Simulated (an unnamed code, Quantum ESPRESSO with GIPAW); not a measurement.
# Second-order quadrupolar lines: ²⁷Al in AlH₃

AlH₃ (space group Pnnm, No. 58). Shieldings were computed by the GIPAW method with PBEsol in Quantum ESPRESSO, after the atoms had been relaxed in the given cell. The field gradients at the nuclei come from a PBEsol calculation by the unnamed code on the same atoms. A straight line, fitted to 4 measured shifts of other solids with a scatter of 2.1 ppm, turns shielding into shift; the zero is Al³⁺ in water. ²⁷Al has spin 5/2. Drawn is its central transition under fast spinning, to second order in the quadrupolar coupling, with 0.70 ppm of broadening; dotted lines mark the isotropic shifts.

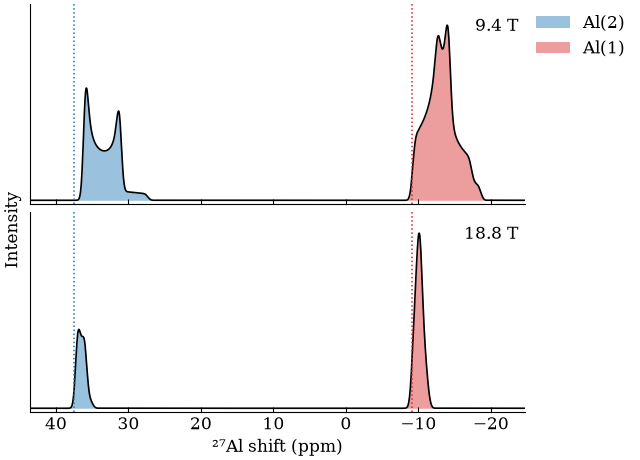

| site | neighbours | atoms in the computed cell | shift (ppm) | C_Q (MHz) | η |
| --- | --- | --- | --- | --- | --- |
| Al(2) | six H at 1.72 to 1.74 Å | 2 | 37.5 | 2.72 | 0.02 |
| Al(1) | six H at 1.68 to 1.77 Å | 4 | −9.1 | 2.53 | 0.69 |

Each site gives one such line: its steps and horns come from crystallites in all orientations, not from several sites. The second-order effect pulls the line to the right of its isotropic position, the centre of gravity of Al(2) by 4.1 ppm at 9.4 T and by 1.0 ppm at 18.8 T. In ppm it falls with the square of the field, so the line also narrows by the same factor, 4.0. Measured: C_Q = 2.90 MHz for Al(2), against 2.72 MHz here, in “Applications of Nuclear Magnetic Resonance to Metal Hydrogen Materials. Part II: High Resolution (HR) Solid State NMR” (Applications of Nuclear Magnetic Resonance to Metal Hydrogen Materials. Part II: High Reso, 2008), which quotes earlier work. This is the γ form; the stable one, α-AlH₃, has the space group R3̄c.

Measured cost of this study's runs, whether or not they are used above (PBEsol, AlH3, 24 atoms, k-mesh 4×3×4), on shared hosts:

| program | run | cutoff | hardware | wall time |
| --- | --- | --- | --- | --- |
| unnamed code | SCF and fields at the nuclei | 420 eV | 4 threads of Arm Neoverse V2 | 1.5 s |

Each time is that of one step. Some steps read the files of earlier runs, which need not all be listed here.

[This study's Quantum ESPRESSO runs used a patched development version (8.0dev).]
